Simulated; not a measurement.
# BAs: why a crystal expands when it is heated

BAs, cubic, space group F4̄3m (No. 216). Phonons at six volumes (LDA, Quantum ESPRESSO) give the vibrational free energy that is added to the static energy. Triangles mark the minima; the curves are shifted so that they don't overlap.

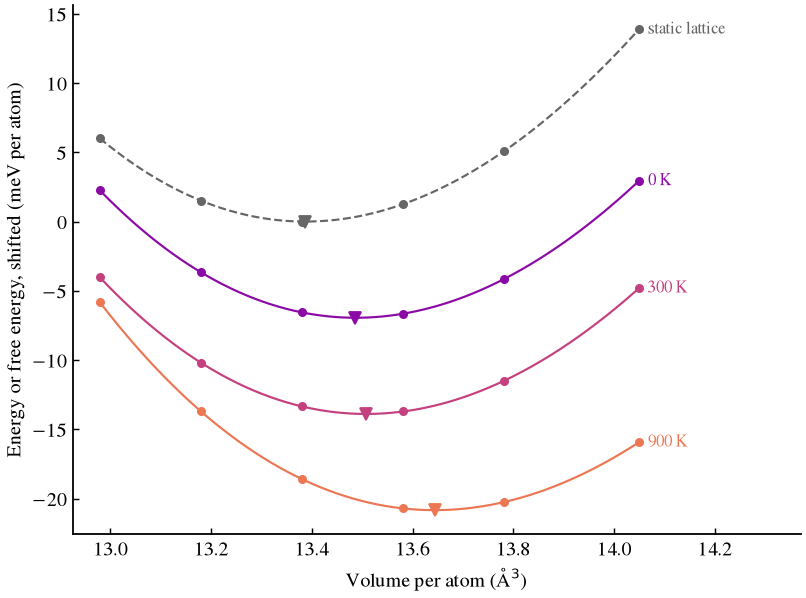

Zero-point vibrations alone move the best volume from 13.39 to 13.49 Å³ per atom, by 0.74 %. At 900 K the minimum lies at 13.64 Å³, 1.2 % above that at 0 K. Where phonons soften on expansion, a larger volume gains entropy, and with temperature that outweighs the elastic cost.

Unless a measurement is named, the values are calculated.

Wall times in the study that this comes from, which may hold more runs than are used here (LDA, BAs, cutoff 40 Ry), on shared hosts:

| program | run | atoms | k-mesh | supercell | hardware | runs | wall time |
| --- | --- | --- | --- | --- | --- | --- | --- |
| Quantum ESPRESSO's pw.x | SCF | 2 | 6×6×6 | – | 8 MPI ranks of Arm Neoverse V2 | 1 | 1.1 s |
| Quantum ESPRESSO's pw.x | cell relaxation | 2 | 10×10×10 | – | 8 MPI ranks of Arm Neoverse V2 | 1 | 4.2 s |
| Quantum ESPRESSO's pw.x | SCF | 2 | 12×12×12 | – | 8 MPI ranks of Arm Neoverse V2 | 6 | 1.8 to 1.9 s each |
| Quantum ESPRESSO's ph.x | phonons by linear response | 2 | 12×12×12 | – | 8 MPI ranks of Arm Neoverse V2 | 6 | 13 to 14 s each |
| Quantum ESPRESSO's pw.x | SCF | 54 in the unit cell | 3×3×3 | 3×3×3 | 4 MPI ranks of Arm Neoverse V2 | 7 | 11 to 12 min each |

Each time is that of one step. Some steps read the files of earlier runs, which need not all be listed here.

[This study's Quantum ESPRESSO runs used version 7.5.]
